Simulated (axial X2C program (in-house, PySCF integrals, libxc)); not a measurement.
# All-electron X2C curves of CaS

What are the state, bond length, wavenumber and bond energy of CaS, and what does spin–orbit coupling change?

Computed with an in-house X2C program for linear molecules on PySCF integrals. Level: all-electron X2C, Ca dyall-v3z, S dyall-v3z.

All values are calculated.

**The experiment to reproduce.**

Huber and Herzberg, Constants of Diatomic Molecules, 1979 reports, for the gas: bond length Re 2.3178 Å; harmonic wavenumber ωe 462.23 cm⁻¹.

How close the calculation comes is told below.

## Step 1: Set-up

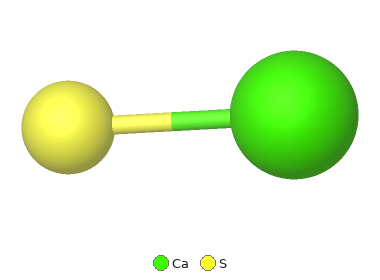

The two atoms at 2.410 Å (calcium green, sulfur yellow).

task.json

```json
{
 "zs": [
  20,
  16
 ],
 "q": 0,
 "bas": [
  "dyall-v3z",
  "dyall-v3z"
 ],
 "levels": [
  "PBE0",
  "HF",
  "PBE",
  "PW91"
 ],
 "cc": false,
 "r0": 2.41,
 "npts": 10,
 "nst": 2,
 "ntry": 6,
 "opt": {
  "gaunt": 0
 }
}
```

Keys: zs atomic numbers; q charge; bas basis sets; levels methods (HF also brings MP2); cc coupled cluster on or off; r0 starting distance in Å; npts points asked for on the curve; nst determinants followed; ntry starts of the search; gaunt Gaunt term on or off.

Started as:

```bash
python so2c.py task.json out
```

Spin-free means the one-electron spin-free X2C Hamiltonian; two-component (2c) means X2C with spin–orbit coupling and atomic mean-field two-electron Coulomb terms, the Gaunt term switched off. Basis: Ca dyall-v3z contracted to [11s12p4d3f], S dyall-v3z contracted to [8s7p2d1f]; Gaussian nuclei, density fitting. Masses: Ca 39.963 u, S 31.972 u.

Notation: σ, π±, δ± give the projection m of an orbital's angular momentum (0, ±1, ±2), α and β its spin, Λ and M_S the sums; ω is the projection of a spinor's total angular momentum and Ω the sum. Logs are in hartree.

The results follow Hamiltonian by Hamiltonian and level by level.

## Step 2: Which state to follow

PBE0 moves the distance from 2.410 Å to 2.332 Å and compares determinants there.

Spin-free determinants:

```tsv
ΔE (eV)	state	open shells
0.00	M_S = 0, Λ = 0	closed shell
1.04	M_S = 1, Λ = 1	beyond closed shells: σα, π+α, π+β, π-α
1.05	M_S = 0, Λ = 1	beyond closed shells: σβ, π+α, π+β, π-α
1.30	M_S = 1, Λ = 0	beyond closed shells: 2 × σα
2.95	M_S = 1, Λ = 2	beyond closed shells: 2 × π+α, π+β, π-α
2.95	M_S = 1, Λ = 0	beyond closed shells: π+α, π+β, 2 × π-α
2.95	M_S = 0, Λ = 2	beyond closed shells: π+α, 2 × π+β, π-α
```

Two-component determinants:

```json
{"ΔE (eV)": "0.00", "state": "Ω = 0", "open shells": "closed shell"}
{"ΔE (eV)": "1.01", "state": "Ω = 2", "open shells": "excess of +ω over −ω: ω = 1/2, ω = 3/2"}
{"ΔE (eV)": "1.03", "state": "Ω = 1", "open shells": "excess of +ω over −ω: ω = -1/2, ω = 3/2"}
{"ΔE (eV)": "1.07", "state": "Ω = 1", "open shells": "excess of +ω over −ω: 2 × ω = 1/2"}
{"ΔE (eV)": "2.93", "state": "Ω = 3", "open shells": "excess of +ω over −ω: 2 × ω = 3/2"}
{"ΔE (eV)": "2.98", "state": "Ω = 1", "open shells": "excess of +ω over −ω: ω = -1/2, ω = 3/2"}
{"ΔE (eV)": "2.98", "state": "Ω = 2", "open shells": "excess of +ω over −ω: ω = 1/2, ω = 3/2"}
```

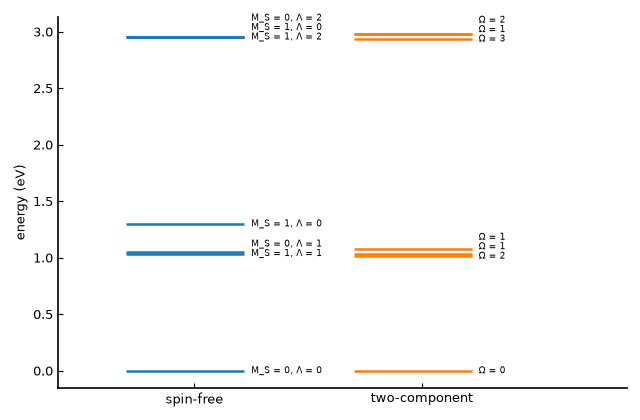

The determinants found, each set from its own lowest.

## Step 3: PBE0, spin-free

State followed: M_S = 0, Λ = 0 (closed shell). The scan is laid around 2.332 Å, a first estimate of the minimum, and this SCF restarts from the orbitals of the search.

The SCF at the reference distance of 2.332 Å:

```text
spin-free X2C-1e  PBE0
basis functions 134  fitting functions 625  grid points 5081
iter        total energy     max residual
   1      -1079.482904385     9.47e-06
   2      -1079.482904373     1.86e-05
   3      -1079.482904389     1.86e-06
   4      -1079.482904389     7.14e-07
converged
one-electron -1630.03880567  Coulomb 539.86945790  exact exchange -15.17534979  xc functional -46.75257539  nuclear repulsion 72.61436857
```

Along the bond, energies from the lowest point:

```tsv
R (Å)	E (eV)	μ (D)	HOMO (eV)	LUMO (eV)	iterations
2.029	0.9578	-8.88	-5.16	-2.09	12
2.122	0.4039	-9.48	-5.27	-2.25	11
2.192	0.1622	-9.87	-5.14	-2.37	10
2.262	0.0359	-10.20	-5.03	-2.48	10
2.332	0.0000	-10.49	-4.94	-2.59	4
2.414	0.0456	-10.78	-4.85	-2.71	11
2.495	0.1607	-11.02	-4.78	-2.82	11
2.600	0.3786	-11.24	-4.72	-2.96	11
2.728	0.7079	-11.42	-4.67	-3.11	11
2.915	1.2347	-11.53	-4.66	-3.30	12
```

Dipoles are positive if S is the positive end.

Outer orbitals at the reference distance:

```
symmetry  occupied  ε (eV)             atomic character
     π-α       yes  -29.84                    100% Ca p
     π+α       yes  -29.84                    100% Ca p
      σα       yes  -29.76                     98% Ca p
      σα       yes  -15.47   73% S s, 10% Ca p, 8% Ca d
      σα       yes   -5.42   70% S p, 18% Ca s, 7% Ca d
     π+α       yes   -4.94   76% S p, 13% Ca d, 7% Ca p
     π-α       yes   -4.94   76% S p, 13% Ca d, 7% Ca p
      σα        no   -2.59  57% Ca s, 28% Ca p, 11% S p
     π-α        no   -0.74           79% Ca p, 20% Ca d
     π+α        no   -0.74           79% Ca p, 20% Ca d
      σα        no   -0.41  46% Ca d, 41% Ca p, 9% Ca s
```

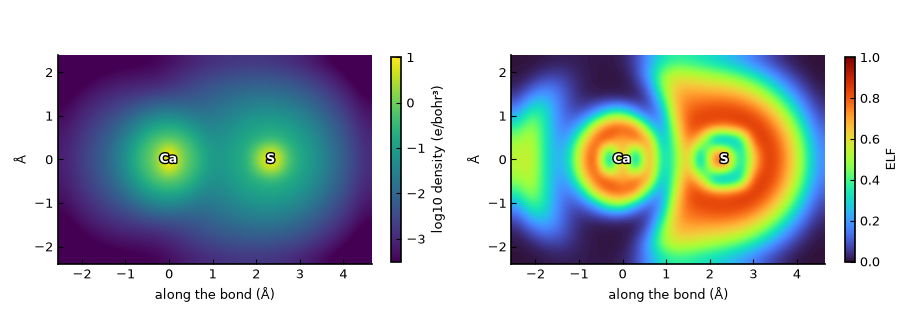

PBE0 fields in a plane through the axis, from a grid of 0.3 Å; Ca lies at z = 0 and S at z = 2.332 Å; the ELF is damped to zero where the density is low.

Re = 2.330 Å, ωe = 469 cm⁻¹, ωexe = 1.51 cm⁻¹, Be = 0.1749 cm⁻¹, De = 3.25 eV, μ = -10.49 D.

## Step 4: HF, spin-free

The SCF at the reference distance of 2.332 Å:

```text
spin-free X2C-1e  HF
basis functions 134  fitting functions 625  grid points 5081
iter        total energy     max residual
   1      -1078.256378364     1.20e-01
   2      -1078.274460902     4.44e-03
   3      -1078.275333268     2.65e-03
   4      -1078.275592673     8.31e-04
   5      -1078.275661456     2.73e-04
   6      -1078.275682935     1.51e-04
   7      -1078.275690921     8.73e-05
   8      -1078.275692469     3.15e-05
   9      -1078.275692658     1.07e-05
  10      -1078.275692674     3.41e-06
  11      -1078.275692675     1.15e-06
converged
one-electron -1629.56644148  Coulomb 539.43451464  exact exchange -60.75813439  xc functional 0.00000000  nuclear repulsion 72.61436857
```

Re = 2.371 Å, ωe = 471 cm⁻¹, ωexe = 1.62 cm⁻¹, Be = 0.1689 cm⁻¹, De = 1.15 eV, μ = -13.02 D.

## Step 5: PBE, spin-free

The SCF at the reference distance of 2.332 Å:

```text
spin-free X2C-1e  PBE
basis functions 134  fitting functions 625  grid points 5081
iter        total energy     max residual
   1      -1079.421936306     4.15e-02
   2      -1079.410493970     1.96e-02
   3      -1079.341165175     4.31e-02
   4      -1079.423038045     5.68e-03
   5      -1079.424781398     1.79e-03
   6      -1079.424848266     1.30e-03
   7      -1079.424908621     2.86e-04
   8      -1079.424911954     5.44e-05
   9      -1079.424912060     6.23e-06
  10      -1079.424912061     4.02e-07
converged
one-electron -1629.96036962  Coulomb 539.77107107  exact exchange 0.00000000  xc functional -61.84998208  nuclear repulsion 72.61436857
```

Re = 2.342 Å, ωe = 452 cm⁻¹, ωexe = 1.49 cm⁻¹, Be = 0.1731 cm⁻¹, De = 3.57 eV, μ = -9.40 D.

## Step 6: PW91, spin-free

The SCF at the reference distance of 2.332 Å:

```text
spin-free X2C-1e  PW91
basis functions 134  fitting functions 625  grid points 5081
iter        total energy     max residual
   1      -1079.809856409     4.33e-02
   2      -1079.803222141     1.58e-02
   3      -1079.735542967     4.20e-02
   4      -1079.812353578     4.90e-03
   5      -1079.813522777     1.05e-03
   6      -1079.813546976     6.19e-04
   7      -1079.813559018     1.35e-04
   8      -1079.813559844     1.29e-05
   9      -1079.813559851     4.01e-06
  10      -1079.813559852     9.28e-07
converged
one-electron -1630.14072755  Coulomb 539.96636437  exact exchange 0.00000000  xc functional -62.25356523  nuclear repulsion 72.61436857
```

Re = 2.339 Å, ωe = 455 cm⁻¹, ωexe = 1.49 cm⁻¹, Be = 0.1735 cm⁻¹, De = 3.63 eV, μ = -9.44 D.

## Step 7: Correlated methods, spin-free

Correlated methods: 16 electrons correlated (frozen shells, counted by type: Ca 2 s, 1 p; S 2 s, 1 p), 208 virtual spinors in MP2.

MP2: Re = 2.364 Å, ωe = 436 cm⁻¹, Be = 0.1698 cm⁻¹, De = 2.95 eV.

## Step 8: A higher determinant, spin-free

State: M_S = 1, Λ = 1 (beyond closed shells: σα, π+α, π+β, π-α).

Output at the reference distance:

```text
spin-free X2C-1e  PBE0
basis functions 134  fitting functions 625  grid points 5081
iter        total energy     max residual
   1      -1079.444806072     6.36e-06
   2      -1079.444806074     3.65e-06
converged
one-electron -1628.49385108  Coulomb 538.32314046  exact exchange -15.17750248  xc functional -46.71096155  nuclear repulsion 72.61436857
```

```tsv
R (Å)	E above the lowest PBE0 point (eV)
2.029	3.059
2.122	2.145
2.192	1.653
2.262	1.292
2.332	1.037
2.414	0.844
2.495	0.741
2.600	0.703
2.728	0.761
```

No constants are quoted: too few points lie around the minimum for a second fit to confirm the first.

## Step 9: The spin-free curves together

Energy (eV) of the followed determinant, spin-free, from each level's lowest point:

```tsv
R (Å)	PBE0	HF	MP2	PBE	PW91
2.029	0.958	1.292	1.097	0.977	0.968
2.122	0.404	0.600	0.499	0.425	0.418
2.192	0.162	0.278	0.225	0.180	0.175
2.262	0.036	0.087	0.067	0.046	0.044
2.332	0.000	0.000	0.000	0.000	0.000
2.414	0.046	0.001	0.008	0.031	0.034
2.495	0.161	0.085	0.083	0.130	0.136
2.600	0.379	0.276	0.247	0.326	0.335
2.728	0.708	0.582	0.512	0.628	0.642
2.915	1.235	1.073	0.979	1.121	1.141
```

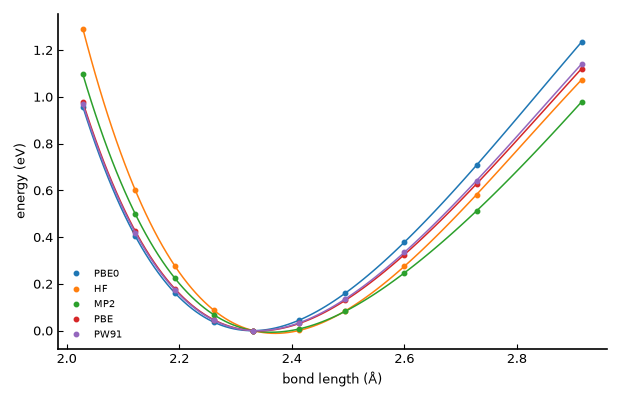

Curves of the followed state, spin-free, each from its own lowest point.

## Step 10: PBE0, 2c

State followed: Ω = 0 (closed shell). The scan is laid around 2.332 Å, a first estimate of the minimum, and this SCF restarts from the orbitals of the search.

The SCF at the reference distance of 2.332 Å:

```text
two-component X2C + atomic mean field  PBE0
basis functions 134  fitting functions 625  grid points 5081
iter        total energy     max residual
   1      -1079.590659829     7.02e-06
   2      -1079.590659847     6.14e-06
   3      -1079.590659851     2.82e-06
   4      -1079.590659855     3.27e-06
   5      -1079.590659855     9.45e-08
converged
one-electron -1630.28286957  Coulomb 539.90695467  exact exchange -15.17688622  xc functional -46.75721160  nuclear repulsion 72.61436857  atomic mean-field constant 0.10498430
```

Along the bond, energies from the lowest point:

```tsv
R (Å)	E (eV)	μ (D)	HOMO (eV)	LUMO (eV)	iterations
2.029	0.9577	-8.88	-5.16	-2.09	12
2.122	0.4039	-9.48	-5.25	-2.25	11
2.192	0.1622	-9.86	-5.12	-2.37	10
2.262	0.0359	-10.20	-5.01	-2.48	10
2.332	0.0000	-10.49	-4.91	-2.59	5
2.414	0.0455	-10.78	-4.83	-2.71	11
2.495	0.1605	-11.01	-4.76	-2.82	11
2.600	0.3781	-11.23	-4.70	-2.96	14
2.728	0.7064	-11.38	-4.66	-3.11	14
2.915	1.2255	-11.15	-4.72	-3.30	17
```

Dipoles are positive if S is the positive end.

Outer spinors at the reference distance:

```tsv
ω	occupied	ε (eV)	atomic character	λ mixture
1/2	yes	-30.07	99% Ca p	75% π, 25% σ
3/2	yes	-29.72	100% Ca p	100% π
1/2	yes	-29.66	98% Ca p	75% σ, 25% π
1/2	yes	-15.47	73% S s, 10% Ca p, 8% Ca d	100% σ
1/2	yes	-5.43	70% S p, 18% Ca s, 7% Ca d	100% σ
1/2	yes	-4.96	76% S p, 13% Ca d, 7% Ca p	100% π
3/2	yes	-4.91	76% S p, 14% Ca d, 7% Ca p	100% π
1/2	no	-2.59	57% Ca s, 28% Ca p, 11% S p	100% σ
1/2	no	-0.74	79% Ca p, 20% Ca d	100% π
3/2	no	-0.73	79% Ca p, 20% Ca d	100% π
1/2	no	-0.41	46% Ca d, 41% Ca p, 9% Ca s	100% σ
```

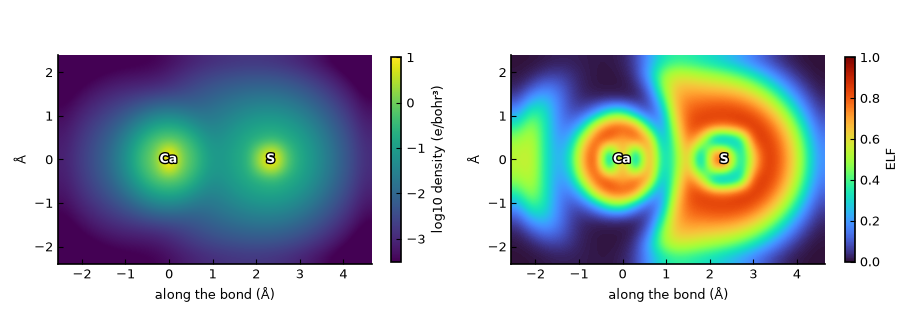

PBE0 fields in a plane through the axis, from a grid of 0.3 Å; Ca lies at z = 0 and S at z = 2.332 Å; the ELF is damped to zero where the density is low.

Re = 2.330 Å, ωe = 469 cm⁻¹, ωexe = 1.51 cm⁻¹, Be = 0.1749 cm⁻¹, De = 3.25 eV, μ = -10.48 D.

## Step 11: HF, 2c

The SCF at the reference distance of 2.332 Å:

```text
two-component X2C + atomic mean field  HF
basis functions 134  fitting functions 625  grid points 5081
iter        total energy     max residual
   1      -1078.364106909     1.20e-01
   2      -1078.382183015     4.44e-03
   3      -1078.383054546     2.65e-03
   4      -1078.383313606     8.37e-04
   5      -1078.383382348     2.73e-04
   6      -1078.383403821     1.53e-04
   7      -1078.383411812     8.73e-05
   8      -1078.383413365     3.16e-05
   9      -1078.383413556     1.07e-05
  10      -1078.383413573     3.41e-06
  11      -1078.383413575     1.12e-06
converged
one-electron -1629.81068967  Coulomb 539.47217731  exact exchange -60.76425408  xc functional 0.00000000  nuclear repulsion 72.61436857  atomic mean-field constant 0.10498430
```

Re = 2.371 Å, ωe = 471 cm⁻¹, ωexe = 1.63 cm⁻¹, Be = 0.1689 cm⁻¹, De = 1.14 eV, μ = -13.01 D.

## Step 12: PBE, 2c

The SCF at the reference distance of 2.332 Å:

```text
two-component X2C + atomic mean field  PBE
basis functions 134  fitting functions 625  grid points 5081
iter        total energy     max residual
   1      -1079.529707254     4.15e-02
   2      -1079.518238451     1.96e-02
   3      -1079.448834467     4.31e-02
   4      -1079.530797362     5.70e-03
   5      -1079.532551245     1.79e-03
   6      -1079.532617958     1.30e-03
   7      -1079.532678574     2.87e-04
   8      -1079.532681927     5.47e-05
   9      -1079.532682034     6.27e-06
  10      -1079.532682036     4.02e-07
converged
one-electron -1630.20432475  Coulomb 539.80846092  exact exchange 0.00000000  xc functional -61.85617107  nuclear repulsion 72.61436857  atomic mean-field constant 0.10498430
```

Re = 2.342 Å, ωe = 452 cm⁻¹, ωexe = 1.49 cm⁻¹, Be = 0.1731 cm⁻¹, De = 3.57 eV, μ = -9.40 D.

## Step 13: PW91, 2c

Output at 2.332 Å:

```text
two-component X2C + atomic mean field  PW91
basis functions 134  fitting functions 625  grid points 5081
iter        total energy     max residual
   1      -1079.917660974     4.33e-02
   2      -1079.911011751     1.58e-02
   3      -1079.843255091     4.20e-02
   4      -1079.920150440     4.94e-03
   5      -1079.921326264     1.05e-03
   6      -1079.921350483     6.20e-04
   7      -1079.921362566     1.36e-04
   8      -1079.921363395     1.29e-05
   9      -1079.921363402     4.03e-06
  10      -1079.921363402     9.33e-07
converged
one-electron -1630.38470386  Coulomb 540.00377695  exact exchange 0.00000000  xc functional -62.25978936  nuclear repulsion 72.61436857  atomic mean-field constant 0.10498430
```

Re = 2.339 Å, ωe = 455 cm⁻¹, ωexe = 1.49 cm⁻¹, Be = 0.1735 cm⁻¹, De = 3.63 eV, μ = -9.44 D.

## Step 14: Correlated methods, 2c

Correlated methods: 16 electrons correlated (frozen shells, counted by type: Ca 2 s, 1 p; S 2 s, 1 p), 208 virtual spinors in MP2.

MP2: Re = 2.364 Å, ωe = 435 cm⁻¹, Be = 0.1698 cm⁻¹, De = 2.92 eV.

## Step 15: A higher determinant, 2c

State: Ω = 2 (excess of +ω over −ω: ω = 1/2, ω = 3/2).

Output at the reference distance:

```text
two-component X2C + atomic mean field  PBE0
basis functions 134  fitting functions 625  grid points 5081
iter        total energy     max residual
   1      -1079.553404085     2.39e-05
   2      -1079.553404085     2.56e-05
   3      -1079.553404104     1.30e-06
   4      -1079.553404104     5.23e-07
converged
one-electron -1628.74488483  Coulomb 538.36705469  exact exchange -15.17910387  xc functional -46.71582296  nuclear repulsion 72.61436857  atomic mean-field constant 0.10498430
```

```tsv
R (Å)	E above the lowest PBE0 point (eV)
2.029	3.035
2.122	2.122
2.192	1.630
2.262	1.269
2.332	1.014
2.414	0.822
2.495	0.718
2.600	0.681
2.728	0.738
```

No constants are quoted: too few points lie around the minimum for a second fit to confirm the first.

## Step 16: The 2c curves together

Energy (eV) of the followed determinant, 2c, from each level's lowest point:

```tsv
R (Å)	PBE0	HF	MP2	PBE	PW91
2.029	0.958	1.291	1.097	0.977	0.968
2.122	0.404	0.600	0.499	0.425	0.418
2.192	0.162	0.278	0.225	0.180	0.175
2.262	0.036	0.087	0.067	0.046	0.044
2.332	0.000	0.000	0.000	0.000	0.000
2.414	0.045	0.001	0.008	0.031	0.034
2.495	0.160	0.085	0.083	0.130	0.136
2.600	0.378	0.275	0.247	0.325	0.335
2.728	0.706	0.581	0.511	0.626	0.641
2.915	1.226	1.064	0.974	1.111	1.132
```

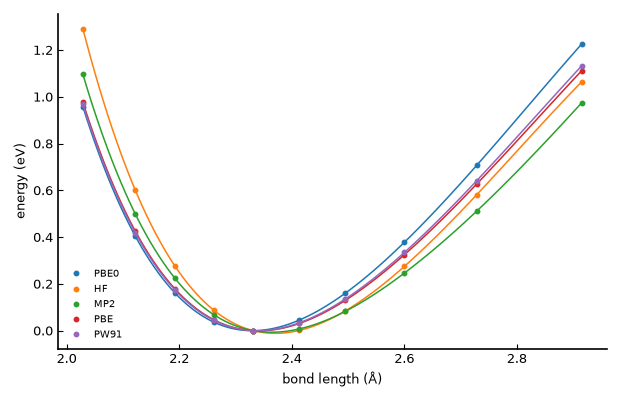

Curves of the followed state, 2c, each from its own lowest point.

Time for the job: 70 s (1 thread, shared host).

## Step 17: What came out

Lowest determinant that the search found at its distance, spin-free: M_S = 0, Λ = 0 (closed shell).

Lowest determinant that the search found at its distance, 2c: Ω = 0 (closed shell).

```tsv
Hamiltonian	level	Re (Å)	ωe (cm⁻¹)	De (eV)	μ (D)
spin-free	PBE0	2.330	469	3.25	-10.49
spin-free	HF	2.371	471	1.15	-13.02
spin-free	MP2	2.364	436	2.95	n/a
spin-free	PBE	2.342	452	3.57	-9.40
spin-free	PW91	2.339	455	3.63	-9.44
2c	PBE0	2.330	469	3.25	-10.48
2c	HF	2.371	471	1.14	-13.01
2c	MP2	2.364	435	2.92	n/a
2c	PBE	2.342	452	3.57	-9.40
2c	PW91	2.339	455	3.63	-9.44
```

Dipoles are positive if S is the positive end.

Measured (Huber and Herzberg, Constants of Diatomic Molecules, 1979): Re = 2.3178 Å, ωe = 462.23 cm⁻¹.

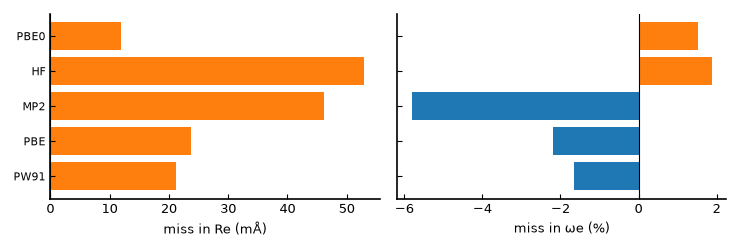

Differences in bond length and wavenumber from the measured constants (2c results).

Time per point (s) on 1 thread, shared host (2c runs); the times are rough: PBE0 0.46, HF 0.23, MP2 0.46, PBE 0.36, PW91 0.38.

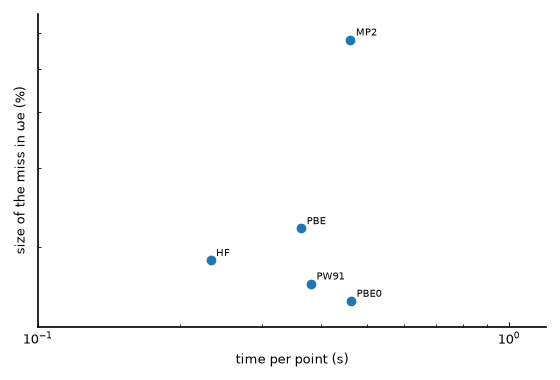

Miss in the wavenumber against time per point.

What this shows: Judged by the measured constants: best bond length PBE0 (+12 mÅ), worst HF (+53 mÅ); best wavenumber PBE0 (+1.5 %), worst MP2 (-5.8 %). At MP2, going from spin-free to two-component changes Re by 0 mÅ, ωe by -0.1 %; the spin-free picture holds up (part of it comes from the scalar share of the two-electron terms). De moves by -0.03 eV; both De rest on single-determinant atoms, which can miss part of an open shell's spin–orbit lowering.

De refers to Ca + S, each in the lowest determinant found, which need not be this curve's own limit. The state is a single determinant with fixed occupations, the lowest that a limited PBE0 search found. Closed shells are restricted here (equal orbitals for both partners), which fails at long range if the bond breaks into open shells. De is counted from the lowest determinant-based energies of the atoms at the same level, without counterpoise correction.

Run times: 13 timed runs behind this (inputs of 2 atoms) took 1.4 to 22 s of wall time each (median 3.6 s), on one thread (processor not recorded).
